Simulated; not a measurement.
# Squeezing and shearing glassy 62SiO2-38Na2O (mol %) (96 atoms)

How stiff is glassy 62SiO2-38Na2O (mol %) (96 atoms), and how do its levels respond to strain?

Program: an electronic-structure code. Level of theory: Kohn-Sham DFT, PBE, PAW (set soft_2), plane waves. Results are calculated unless marked as measured.

### Step 1. Starting point

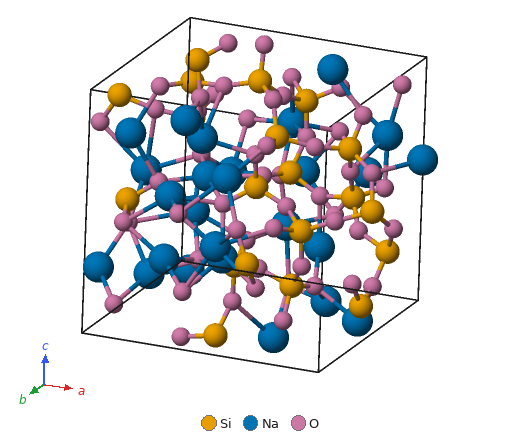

Start, viewed from a free direction; silicon orange, sodium blue, oxygen pink. Bonds to atoms that aren't drawn are left out. Some periodic images of atoms are drawn too.

The cell holds 96 atoms: 20 Si, 24 Na and 52 O. Cell: a = 10.750 Å, b = 10.750 Å, c = 10.750 Å, α = 90.0°, β = 90.0°, γ = 90.0°. 96 atoms (20 Si, 24 Na, 52 O) placed at random at 2.48 g/cm³, melted at 4000 K for 10 ps at fixed volume with the Morse and Coulomb pair potential with partial charges (Pedone, Malavasi, Menziani, Cormack and Segre, J. Phys. Chem. B 110, 11780 (2006)). Quenched from 4000 K to 300 K at 50 K/ps and fixed volume, held 10 ps at zero pressure.

What the set-up can't give: The quench rate of 50 K/ps is orders of magnitude faster than experiment, which tends to freeze in extra defects. The starting topology of bonds comes from the classical model, and needn't be the one that DFT or experiment would give. Sampling is at Γ alone.

### Step 2. Single point at the start

A single point comes first, to see the forces before anything moves.

Input file input.yaml:

```yaml
crystal:
  lattice:
    - [10.74979, 0.0, 0.0]
    - [0.0, 10.74979, 0.0]
    - [0.0, 0.0, 10.74979]
  atoms:
    - { symbol: Si, position: [0.50624, 0.69404, 0.26838] }
    - { symbol: Si, position: [0.66313, 0.53866, 0.62977] }
    - { symbol: Si, position: [0.73334, 0.10428, 0.61008] }
    - { symbol: Si, position: [0.66068, 0.47776, 0.14663] }
    - { symbol: Si, position: [0.06398, 0.06713, 0.85574] }
    - { symbol: Si, position: [0.48527, 0.81229, 0.01339] }
    - { symbol: Si, position: [0.45929, 0.38378, 0.49193] }
    - { symbol: Si, position: [0.0646, 0.73896, 0.48229] }
    - { symbol: Si, position: [0.80275, 0.02149, 0.33887] }
    - { symbol: Si, position: [0.03744, 0.7914, 0.92242] }
    - { symbol: Si, position: [0.8608, 0.36707, 0.50814] }
    - { symbol: Si, position: [0.30553, 0.68128, 0.83896] }
    - { symbol: Si, position: [0.96569, 0.2491, 0.26813] }
    - { symbol: Si, position: [0.59079, 0.22663, 0.28484] }
    - { symbol: Si, position: [0.65576, 0.38061, 0.87653] }
    - { symbol: Si, position: [0.84439, 0.2053, 0.01173] }
    - { symbol: Si, position: [0.39529, 0.22713, 0.86962] }
    - { symbol: Si, position: [0.19416, 0.43129, 0.89578] }
    - { symbol: Si, position: [0.29376, 0.04549, 0.04728] }
    - { symbol: Si, position: [0.43478, 0.12834, 0.61831] }
    - { symbol: Na, position: [0.62643, 0.04915, 0.90248] }
    - { symbol: Na, position: [0.20844, 0.90863, 0.677] }
    - { symbol: Na, position: [0.76134, 0.8907, 0.07198] }
    - { symbol: Na, position: [0.20472, 0.83093, 0.22734] }
    - { symbol: Na, position: [0.36532, 0.78276, 0.49732] }
    - { symbol: Na, position: [0.5464, 0.85416, 0.70583] }
    - { symbol: Na, position: [0.19151, 0.29996, 0.62379] }
    - { symbol: Na, position: [0.17689, 0.61458, 0.21806] }
    - { symbol: Na, position: [0.34198, 0.60345, 0.58239] }
    - { symbol: Na, position: [0.75508, 0.78434, 0.50062] }
    - { symbol: Na, position: [0.20719, 0.07147, 0.39406] }
    - { symbol: Na, position: [0.82329, 0.60402, 0.36971] }
    - { symbol: Na, position: [0.36228, 0.46865, 0.20935] }
    - { symbol: Na, position: [0.94796, 0.49037, 0.05164] }
    - { symbol: Na, position: [0.90244, 0.70829, 0.1891] }
    - { symbol: Na, position: [0.83735, 0.82129, 0.74637] }
    - { symbol: Na, position: [0.95832, 0.27354, 0.75221] }
    - { symbol: Na, position: [0.72441, 0.6817, 0.88788] }
    - { symbol: Na, position: [0.25077, 0.27186, 0.17975] }
    - { symbol: Na, position: [0.00228, 0.01174, 0.58084] }
    - { symbol: Na, position: [0.43234, 0.97845, 0.3225] }
    - { symbol: Na, position: [0.00096, 0.57347, 0.69546] }
    - { symbol: Na, position: [0.03167, 0.93182, 0.25588] }
    - { symbol: Na, position: [0.13149, 0.46236, 0.42499] }
    - { symbol: O, position: [0.77058, 0.48662, 0.53579] }
    - { symbol: O, position: [0.02095, 0.66433, 0.36013] }
    - { symbol: O, position: [0.68433, 0.11158, 0.3069] }
    - { symbol: O, position: [0.38173, 0.16447, 0.99952] }
    - { symbol: O, position: [0.12651, 0.871, 0.43692] }
    - { symbol: O, position: [0.1866, 0.05848, 0.94217] }
    - { symbol: O, position: [0.37549, 0.75625, 0.72313] }
    - { symbol: O, position: [0.79268, 0.01413, 0.49267] }
    - { symbol: O, position: [0.99187, 0.36651, 0.56884] }
    - { symbol: O, position: [0.45578, 0.1783, 0.26151] }
    - { symbol: O, position: [0.78166, 0.53679, 0.18252] }
    - { symbol: O, position: [0.3604, 0.71037, 0.27464] }
    - { symbol: O, position: [0.9172, 0.27237, 0.1242] }
    - { symbol: O, position: [0.35752, 0.03978, 0.54325] }
    - { symbol: O, position: [0.60055, 0.84555, 0.93099] }
    - { symbol: O, position: [0.05639, 0.42437, 0.85303] }
    - { symbol: O, position: [0.54087, 0.78764, 0.15518] }
    - { symbol: O, position: [0.05286, 0.81095, 0.07168] }
    - { symbol: O, position: [0.92866, 0.10479, 0.31364] }
    - { symbol: O, position: [0.2385, 0.02596, 0.17419] }
    - { symbol: O, position: [0.95806, 0.78749, 0.57558] }
    - { symbol: O, position: [0.63378, 0.48465, 0.00105] }
    - { symbol: O, position: [0.09827, 0.10796, 0.71926] }
    - { symbol: O, position: [0.41107, 0.12334, 0.76498] }
    - { symbol: O, position: [0.34515, 0.43973, 0.42104] }
    - { symbol: O, position: [0.1965, 0.46237, 0.04238] }
    - { symbol: O, position: [0.67864, 0.67374, 0.66244] }
    - { symbol: O, position: [0.76136, 0.29072, 0.9217] }
    - { symbol: O, position: [0.16072, 0.65747, 0.54584] }
    - { symbol: O, position: [0.09709, 0.28798, 0.29526] }
    - { symbol: O, position: [0.96056, 0.14606, 0.92325] }
    - { symbol: O, position: [0.38747, 0.92748, 0.02606] }
    - { symbol: O, position: [0.81668, 0.88647, 0.29388] }
    - { symbol: O, position: [0.76158, 0.10032, 0.05814] }
    [... 12 atom lines left out ...]
    - { symbol: O, position: [0.27908, 0.31275, 0.85684] }
    - { symbol: O, position: [0.52526, 0.30625, 0.85439] }
    - { symbol: O, position: [0.76481, 0.0568, 0.73832] }
    - { symbol: O, position: [0.56777, 0.73405, 0.39415] }
    - { symbol: O, position: [0.39961, 0.69776, 0.95642] }
    - { symbol: O, position: [0.56379, 0.3213, 0.41009] }
kpoints:
  mp_grid: { grid: [1, 1, 1] }
hamiltonian:
  xc: pbe
scf:
  occupations: { method: fixed }
output:
  forces: true
```

Launch:

```bash
$ dft run input.yaml --threads 4 --pin off --max-ram 8192MiB --backend cpu --events-out ev --progress --plain --runs-dir out
```

Numbers of over 12 decimals in the logs are rounded to 6 here.

The program printed:

```text
[...]
Pseudopotentials: kind: paw
Pseudopotential: Si, paw, valence charge 4, recommended cutoff 420 eV (normal), Si.paw
Pseudopotential: Na, paw, valence charge 9, recommended cutoff 420 eV (normal), Na.paw
Pseudopotential: O, paw, valence charge 6, recommended cutoff 420 eV (normal), O.paw
[...]
Crystal: 96 atoms, lattice volume = 1242.224 Å³
Basis set: ecut = 420 eV, 24207 PW (Γ), exchange–correlation on 144×144×144 points (8 copies of the dense FFT grid, shifted against one another)
Bands: 400, of which v1, the nominal top of the filled ones, is band 304 counted from 1 (303 counted from 0)
Symmetry: 1 space group operations
Space group: P1 (ITA 1), of the structure as read, at distance tolerance 1.1e-4 Å
k-points: 1
[...]
Initial density: superposition of atomic densities (neutral atoms: chi_scale 0, normalization atom), corrected by the library's trained network
Initial wavefunctions: pseudopotential atomic-orbital guess
[...]
SCF iter   1: F=—  HF=-77985.194533 eV  |F-HF|=—  |Δ(HF+E_count)|=         —  Δρ=2.06e-3  dr2=7.90e-2  ethr=1.77e-3  ⟨swp⟩=4.0  Hψ=1268  notcnv=0  defer=93
preconditioner: auto → Resta (q_TF=auto, 2.422 Å⁻¹)  ε∞=2.6  [insulator: Δε(μ)=2.974 eV  Ē_g=19.599 eV  n_scr=304 (ndim 8)  ℏωp=24.9 eV  f_vac=0.126  ε∞_Penn≈2.6]
SCF iter   2: F=—  HF=-77985.171101 eV  |F-HF|=—  |Δ(HF+E_count)|=   2.34e-2  Δρ=1.10e-3  dr2=1.80e-2  ethr=1.30e-5  ⟨swp⟩=3.0  Hψ=637  notcnv=0  defer=94
SCF iter   3: F=—  HF=-77985.172655 eV  |F-HF|=—  |Δ(HF+E_count)|=   1.55e-3  Δρ=5.24e-4  dr2=4.66e-3  ethr=2.96e-6  ⟨swp⟩=2.0  Hψ=542  notcnv=0  defer=92
automatic band count: iteration 3 solves 398 bands in place of 400: the levels show a gap, and the empty bands left out lie too high to hold charge; the band table lists the bands solved (type scf.n_extra_bands for more)
SCF iter   4: F=—  HF=-77985.172591 eV  |F-HF|=—  |Δ(HF+E_count)|=   6.41e-5  Δρ=1.66e-4  dr2=3.93e-4  ethr=7.67e-7  ⟨swp⟩=2.0  Hψ=483  notcnv=0  defer=92
SCF iter   5: F=—  HF=-77985.172661 eV  |F-HF|=—  |Δ(HF+E_count)|=   6.95e-5  Δρ=1.09e-4  dr2=1.23e-4  ethr=6.46e-8  ⟨swp⟩=2.0  Hψ=591  notcnv=0  defer=91
SCF iter   6: F=—  HF=-77985.172692 eV  |F-HF|=—  |Δ(HF+E_count)|=   3.14e-5  Δρ=2.64e-5  dr2=7.66e-6  ethr=2.02e-8  ⟨swp⟩=2.0  Hψ=512  notcnv=0  defer=87
SCF iter   7: F=—  HF=-77985.173953 eV  |F-HF|=—  |Δ(HF+E_count)|=   1.26e-3  Δρ=1.36e-5  dr2=1.77e-6  ethr=1.26e-9  ⟨swp⟩=2.0  Hψ=702  notcnv=0  defer=87
SCF iter   8: F=—  HF=-77985.173954 eV  |F-HF|=—  |Δ(HF+E_count)|=   1.44e-6  Δρ=5.85e-6  dr2=3.30e-7  ethr=2.91e-10  ⟨swp⟩=2.0  Hψ=565  notcnv=0  defer=87
SCF iter   9: F=-77985.173954 eV  HF=-77985.173954 eV  |F-HF|=1.98e-8  |Δ(HF+E_count)|=   1.96e-7  Δρ=2.65e-6  dr2=7.22e-8  ethr=1.64e-11  ⟨swp⟩=4.0  Hψ=1174  notcnv=0
SCF 1 converged in 9 iterations: F = -77985.173954 eV  dr2 = 7.22e-8
[...]
SCF converged after 9 iterations
Free energy (F): -77985.173954 eV
Harris-Foulkes:  -77985.173954 eV  (|F-HF|=1.98e-8)
Internal energy: -77985.173954 eV  (E = F + TS)
E sigma→0 (E₀):  -77985.173954 eV
Fermi energy:    4.322948 eV
--- Per-component energies (eV) ---
[...]
Σ components = -77985.173954   (vs F -77985.173954, Δ=0.00e0)
--- Forces (eV/Å), atoms counted from 1 ---
  atom   1  Si     0.38330692    -0.70944255    -0.07711132
  atom   2  Si    -0.99740408    -4.04062158    -0.17325321
  atom   3  Si     0.59445948     2.00940617    -4.41863534
  atom   4  Si    -3.88449471    -2.68887532     1.31900412
[...]
atom  96  O      2.28491767    -0.68065591    -0.93031770
  max |Σ_I F_I| component: 2.39e-4 eV/Å
```

The job ended after 11 s (4 threads of Intel Xeon Platinum 8488C (Sapphire Rapids), shared host; peak memory 1.5 GiB; 35 s of CPU time).

Reading the cycles: dr2 is the Hartree energy of the density residual (eV), the measure of convergence; HF is the Harris–Foulkes estimate of the energy, which meets the free energy F at convergence.

The r.m.s. force at the start is 1.5 eV/Å.

### Step 3. Cell and atoms relaxed

The cell is relaxed with the atoms, since the starting lattice needn't suit this functional.

Input file input.yaml:

```yaml
crystal:
  lattice:
    - [10.74979, 0.0, 0.0]
    - [0.0, 10.74979, 0.0]
    - [0.0, 0.0, 10.74979]
  atoms:
    [... the 96 atom lines of step 2 ...]
kpoints:
  mp_grid: { grid: [1, 1, 1] }
hamiltonian:
  xc: pbe
scf:
  occupations: { method: fixed }
output:
  forces: true
relax:
  f_tol: 0.05
  max_steps: 150
  cell: {}
```

The program printed:

```text
[...]
Crystal: 96 atoms, lattice volume = 1242.224 Å³
Basis set: ecut = 420 eV, 24207 PW (Γ), exchange–correlation on 144×144×144 points (8 copies of the dense FFT grid, shifted against one another)
Bands: 400, of which v1, the nominal top of the filled ones, is band 304 counted from 1 (303 counted from 0)
Symmetry: 1 space group operations
[...]
k-points: 1
[...]
SCF iter   1: F=—  HF=-77985.194533 eV  |F-HF|=—  |Δ(HF+E_count)|=         —  Δρ=2.06e-3  dr2=7.90e-2  ethr=1.77e-3  ⟨swp⟩=4.0  Hψ=1268  notcnv=0  defer=93
[...]
SCF iter   9: F=-77985.173954 eV  HF=-77985.173954 eV  |F-HF|=1.98e-8  |Δ(HF+E_count)|=   1.96e-7  Δρ=2.65e-6  dr2=7.21e-8  ethr=1.64e-11  ⟨swp⟩=4.0  Hψ=1174  notcnv=0
SCF 1 converged in 9 iterations: F = -77985.173954 eV  dr2 = 7.21e-8
[...]
relax step   1: F+E_penalty+E_count = -77985.17395432 eV  Δ(F+E_penalty+E_count) = +0.000e0 eV  max|allowed force component| = 4.971e0 eV/Å  Δτ_max = 0.0000 Å  P = +7.692 GPa  Ω = 1242.224 Å³  (9 SCF iters, dr2 threshold 1.00e-7 eV, accepted)
[... from here on, the SCF cycles and remarks between the steps are left out ...]
relax step   2: F+E_penalty+E_count = -77990.74668169 eV  Δ(F+E_penalty+E_count) = -5.573e0 eV  max|allowed force component| = 2.847e0 eV/Å  Δτ_max = 0.1950 Å  P = +4.122 GPa  Ω = 1255.813 Å³  energy of the carried Pulay correction = -4.201e-2 eV  (8 SCF iters, dr2 threshold 9.60e-6 eV, accepted)
relax step   3: F+E_penalty+E_count = -77994.19816129 eV  Δ(F+E_penalty+E_count) = -3.451e0 eV  max|allowed force component| = 9.375e-1 eV/Å  Δτ_max = 0.1969 Å  P = +0.052 GPa  Ω = 1283.969 Å³  energy of the carried Pulay correction = -1.276e-1 eV  (8 SCF iters, dr2 threshold 9.60e-6 eV, accepted)
relax step   4: F+E_penalty+E_count = -77995.03285770 eV  Δ(F+E_penalty+E_count) = -8.347e-1 eV  max|allowed force component| = 5.290e-1 eV/Å  Δτ_max = 0.1957 Å  P = -0.404 GPa  Ω = 1293.796 Å³  energy of the carried Pulay correction = -1.571e-1 eV  (7 SCF iters, dr2 threshold 9.60e-6 eV, accepted)
relax step   5: F+E_penalty+E_count = -77995.53098066 eV  Δ(F+E_penalty+E_count) = -4.981e-1 eV  max|allowed force component| = 5.188e-1 eV/Å  Δτ_max = 0.1950 Å  P = -0.360 GPa  Ω = 1298.281 Å³  energy of the carried Pulay correction = -1.704e-1 eV  (7 SCF iters, dr2 threshold 9.60e-6 eV, accepted)
relax step   6: F+E_penalty+E_count = -77995.80441863 eV  Δ(F+E_penalty+E_count) = -2.734e-1 eV  max|allowed force component| = 3.447e-1 eV/Å  Δτ_max = 0.1939 Å  P = -0.139 GPa  Ω = 1300.613 Å³  energy of the carried Pulay correction = -1.773e-1 eV  (7 SCF iters, dr2 threshold 9.60e-6 eV, accepted)
relax step   7: F+E_penalty+E_count = -77995.96753687 eV  Δ(F+E_penalty+E_count) = -1.631e-1 eV  max|allowed force component| = 3.038e-1 eV/Å  Δτ_max = 0.1954 Å  P = +0.004 GPa  Ω = 1300.635 Å³  energy of the carried Pulay correction = -1.774e-1 eV  (7 SCF iters, dr2 threshold 7.42e-6 eV, accepted)
relax step   8: F+E_penalty+E_count = -77996.10695030 eV  Δ(F+E_penalty+E_count) = -1.394e-1 eV  max|allowed force component| = 2.705e-1 eV/Å  Δτ_max = 0.1908 Å  P = +0.039 GPa  Ω = 1299.655 Å³  energy of the carried Pulay correction = -1.745e-1 eV  (7 SCF iters, dr2 threshold 5.77e-6 eV, accepted)
relax step   9: F+E_penalty+E_count = -77996.26083735 eV  Δ(F+E_penalty+E_count) = -1.539e-1 eV  max|allowed force component| = 1.929e-1 eV/Å  Δτ_max = 0.2000 Å  P = +0.004 GPa  Ω = 1299.166 Å³  energy of the carried Pulay correction = -1.730e-1 eV  (7 SCF iters, dr2 threshold 4.57e-6 eV, accepted)
relax step  10: F+E_penalty+E_count = -77996.34070701 eV  Δ(F+E_penalty+E_count) = -7.987e-2 eV  max|allowed force component| = 1.337e-1 eV/Å  Δτ_max = 0.2000 Å  P = -0.012 GPa  Ω = 1298.792 Å³  energy of the carried Pulay correction = -1.719e-1 eV  (7 SCF iters, dr2 threshold 2.32e-6 eV, accepted)
relax step  11: F+E_penalty+E_count = -77996.40370855 eV  Δ(F+E_penalty+E_count) = -6.300e-2 eV  max|allowed force component| = 1.275e-1 eV/Å  Δτ_max = 0.1955 Å  P = -0.042 GPa  Ω = 1298.306 Å³  energy of the carried Pulay correction = -1.705e-1 eV  (8 SCF iters, dr2 threshold 1.12e-6 eV, accepted)
relax step  12: F+E_penalty+E_count = -77996.45258241 eV  Δ(F+E_penalty+E_count) = -4.887e-2 eV  max|allowed force component| = 1.271e-1 eV/Å  Δτ_max = 0.1905 Å  P = -0.031 GPa  Ω = 1298.336 Å³  energy of the carried Pulay correction = -1.706e-1 eV  (7 SCF iters, dr2 threshold 1.02e-6 eV, accepted)
relax step  13: F+E_penalty+E_count = -77996.50542888 eV  Δ(F+E_penalty+E_count) = -5.285e-2 eV  max|allowed force component| = 1.493e-1 eV/Å  Δτ_max = 0.1953 Å  P = +0.023 GPa  Ω = 1297.147 Å³  energy of the carried Pulay correction = -1.670e-1 eV  (7 SCF iters, dr2 threshold 1.01e-6 eV, accepted)
relax step  14: F+E_penalty+E_count = -77996.54161635 eV  Δ(F+E_penalty+E_count) = -3.619e-2 eV  max|allowed force component| = 8.604e-2 eV/Å  Δτ_max = 0.1946 Å  P = -0.041 GPa  Ω = 1298.619 Å³  energy of the carried Pulay correction = -1.714e-1 eV  (7 SCF iters, dr2 threshold 1.39e-6 eV, accepted)
relax step  15: F+E_penalty+E_count = -77996.57558774 eV  Δ(F+E_penalty+E_count) = -3.397e-2 eV  max|allowed force component| = 9.539e-2 eV/Å  Δτ_max = 0.1744 Å  P = +0.020 GPa  Ω = 1300.094 Å³  energy of the carried Pulay correction = -1.758e-1 eV  (9 SCF iters, dr2 threshold 4.63e-7 eV, accepted)
relax step  16: F+E_penalty+E_count = -77996.58792506 eV  Δ(F+E_penalty+E_count) = -1.234e-2 eV  max|allowed force component| = 2.633e-2 eV/Å  Δτ_max = 0.0669 Å  P = +0.005 GPa  Ω = 1299.494 Å³  energy of the carried Pulay correction = -1.740e-1 eV  (7 SCF iters, dr2 threshold 5.69e-7 eV, accepted)
relax step  17: F+E_penalty+E_count = -77996.86422761 eV  Δ(F+E_penalty+E_count) = -2.763e-1 eV  max|allowed force component| = 2.670e-2 eV/Å  Δτ_max = 0.0000 Å  P = +0.345 GPa  Ω = 1299.494 Å³  stress off target by 6.07e-1 GPa  SCF on the basis re-selected at this cell (its energy is not comparable with the rows above)  (8 SCF iters)
relax step  18: F+E_penalty+E_count = -77996.85434457 eV  Δ(F+E_penalty+E_count) = +9.883e-3 eV  max|allowed force component| = 4.675e-2 eV/Å  Δτ_max = 0.0628 Å  P = +0.025 GPa  Ω = 1309.475 Å³  energy of the carried Pulay correction = -2.963e-2 eV  (7 SCF iters, dr2 threshold 9.21e-7 eV, accepted)
relax step  19: F+E_penalty+E_count = -77996.85560661 eV  Δ(F+E_penalty+E_count) = -1.262e-3 eV  max|allowed force component| = 1.377e-2 eV/Å  Δτ_max = 0.0276 Å  P = +0.013 GPa  Ω = 1310.172 Å³  energy of the carried Pulay correction = -3.175e-2 eV  (9 SCF iters, dr2 threshold 1.15e-8 eV, accepted)
relax step  20: F+E_penalty+E_count = -77996.89188569 eV  Δ(F+E_penalty+E_count) = -3.628e-2 eV  max|allowed force component| = 1.393e-2 eV/Å  Δτ_max = 0.0000 Å  P = +0.031 GPa  Ω = 1310.172 Å³  stress off target by 8.62e-2 GPa  SCF on the basis re-selected at this cell (its energy is not comparable with the rows above)  (6 SCF iters)
relax step  21: F+E_penalty+E_count = -77996.88867923 eV  Δ(F+E_penalty+E_count) = +3.206e-3 eV  max|allowed force component| = 4.014e-3 eV/Å  Δτ_max = 0.0178 Å  P = +0.004 GPa  Ω = 1311.619 Å³  energy of the carried Pulay correction = -4.174e-3 eV  (9 SCF iters, dr2 threshold 1.86e-8 eV, accepted)
relax step  22: F+E_penalty+E_count = -77996.89286328 eV  Δ(F+E_penalty+E_count) = -4.184e-3 eV  max|allowed force component| = 3.959e-3 eV/Å  Δτ_max = 0.0000 Å  P = +0.005 GPa  Ω = 1311.619 Å³  stress off target by 1.58e-2 GPa  SCF on the basis re-selected at this cell (its energy is not comparable with the rows above)  (6 SCF iters)
[...]
SCF converged after 6 iterations
Free energy (F): -77996.892863 eV
[...]
Internal energy: -77996.892863 eV  (E = F + TS)
E sigma→0 (E₀):  -77996.892863 eV
Fermi energy:    4.166081 eV
[...]
--- Forces (eV/Å), atoms counted from 1 ---
  atom   1  Si     0.00247864     0.00015218     0.00169263
  atom   2  Si    -0.00112033     0.00014235    -0.00073549
  atom   3  Si    -0.00265325     0.00162323     0.00081096
  atom   4  Si     0.00019921     0.00016460    -0.00396109
  atom   5  Si    -0.00056281     0.00022270     0.00249285
  atom   6  Si    -0.00022820     0.00167090    -0.00220381
  atom   7  Si    -0.00115807    -0.00104179    -0.00173566
  atom   8  Si     0.00133749    -0.00103216    -0.00238958
  atom   9  Si     0.00127101     0.00360928     0.00021177
  atom  10  Si    -0.00183617    -0.00012105    -0.00007580
  atom  11  Si     0.00207356     0.00019451     0.00050436
  atom  12  Si     0.00084339    -0.00041268    -0.00161552
  atom  13  Si     0.00019556    -0.00067233    -0.00247799
  atom  14  Si    -0.00286009    -0.00266304    -0.00052405
[...]
atom  95  O     -0.00062278    -0.00058315    -0.00153531
  atom  96  O      0.00055400     0.00122554    -0.00049679
  max |Σ_I F_I| component: 1.67e-4 eV/Å
--- Stress (GPa, compression-positive) ---
        0.001954      -0.003284       0.003224
       -0.003283       0.006563      -0.007742
        0.003224      -0.007743       0.006441
  P = ⅓ Tr σ = 0.0050 GPa (0.050 kbar)
--- Relaxed structure (19 steps of the walk, 19 accepted, 3 SCFs on fresh bases) ---
  F+E_penalty+E_count = -77996.89286328 eV   max|allowed force component| = 3.959e-3 eV/Å   (the final SCF, on the basis selected at the relaxed cell)
  cell:  # Å, volume = 1311.6191 Å³
    - [10.826924, -0.091344, 0.112980]
    - [-0.091344, 10.961902, -0.232714]
    - [0.112980, -0.232714, 11.058242]
  atoms:
    - { symbol: Si, position: [0.488029, 0.705631, 0.261874] }
    - { symbol: Si, position: [0.668480, 0.519021, 0.657869] }
    - { symbol: Si, position: [0.729021, 0.088482, 0.600753] }
    - { symbol: Si, position: [0.660281, 0.487681, 0.160204] }
[...]
- { symbol: O, position: [0.585129, 0.326543, 0.423927] }
```

Run time: 3.6 min. Hardware: 4 threads; peak memory 1.6 GiB.

The relaxation converged after 19 steps, with a largest force component of 0.0040 eV/Å.

(Continued in part 2 of 3.)

[Logs are printed without paths, hosts, clocks, repeated set-up lines and the standing remarks that a program may print on its own settings, such as how far it seeks lower states.]

[Hosts, paths, dates, database ids (printed as entryN), source tags and the programs' standing remarks are cut or masked in the printed files.]
